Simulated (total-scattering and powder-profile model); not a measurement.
# Reading crystallite size from peak widths: Sr₃Ca₂P₃O₁₂F

Sr₃Ca₂P₃O₁₂F (space group P1, No. 1), a = 7.163 Å, b = 9.727 Å, c = 9.730 Å, α = 119.9°, β = 90.1° and γ = 90.0° (computed by DFT). The lines were simulated for Cu Kα₁ and Kα₂ radiation with everything equal but the crystallites: large ones, ones of 8 nm and 5 nm, and ones with a microstrain of 0.4 %. The left panel shows the shape that the simulation gives one line, without its neighbours; the right one shows the widths of all lines. All widths are those of the Kα₁ line alone; the Kα₂ line beside it widens the peak that is measured.

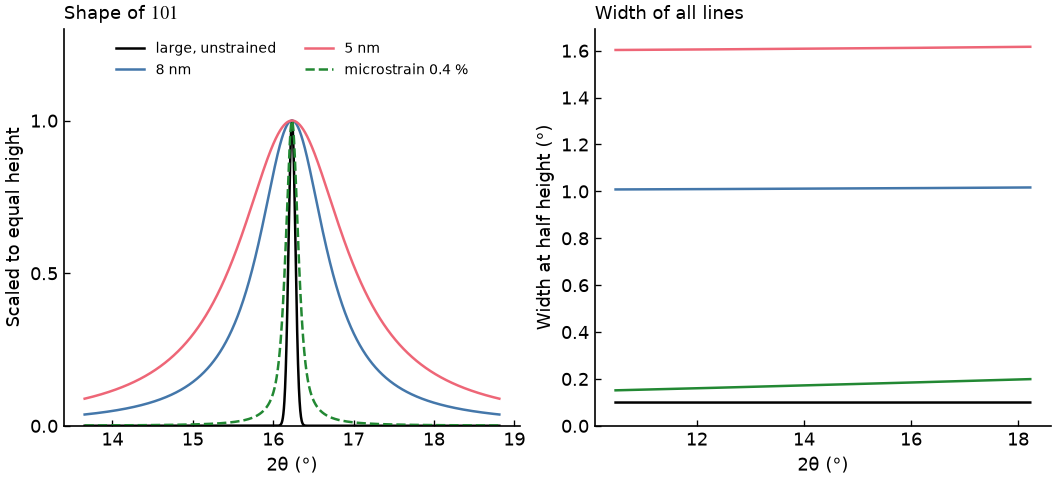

(101) at 16.2° is 0.099° wide for large, unstrained crystallites, which is the instrument's share, and 1.612° for crystallites of 5 nm. Scherrer's formula D = 0.9λ/(β cos θ), with the difference of 1.513° as β, gives 5.3 nm, close to the 5 nm put in. Microstrain, a spread of the lattice constants, broadens lines by 4ε tan θ and so acts most at high angles (0.151° to 0.199° wide over this range at 0.4 %), while the size broadens them by 1/cos θ, nearly evenly at low angles. That difference tells the two apart. The run says nothing on whether this crystal structure is the stable one.
